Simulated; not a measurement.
# Vibrational modes of Cu₂S

Cu₂S (space group Fm3̄m, No. 225), with a = 5.471 Å. Drawn are two of the zone-centre modes. The arrows give direction and relative size of each atom's displacement. Modes computed with PBEsol by linear response (a plane-wave cutoff of 420 eV and 16 × 16 × 16 k-points), at the computed lattice constants.

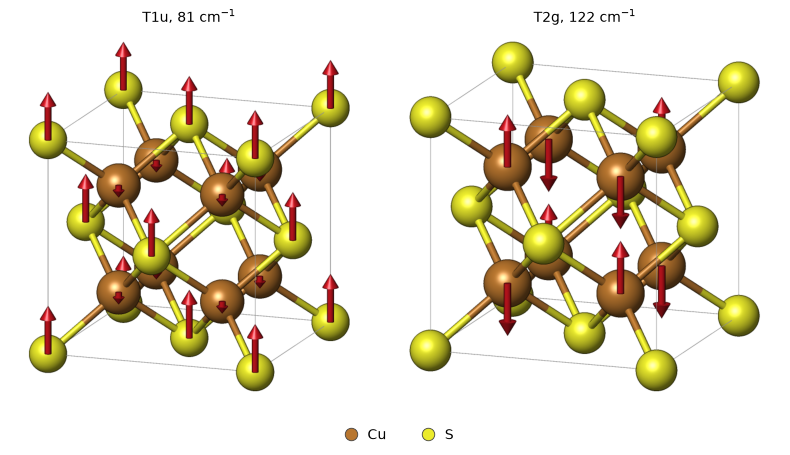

The T1u mode at 81 cm⁻¹ is threefold, so the motion can also point elsewhere; in it S has 80 % of the kinetic energy. The T2g mode at 122 cm⁻¹ is threefold, so the motion can also point elsewhere; in it only Cu atoms move.

The run says nothing on whether this crystal structure is the stable one.

Cost of the run (DFPT phonons, PBEsol, Cu2S, 3 atoms, k-mesh 16×16×16, cutoff 420 eV): 32 s of wall time on 4 threads of Arm Neoverse V2, shared host.
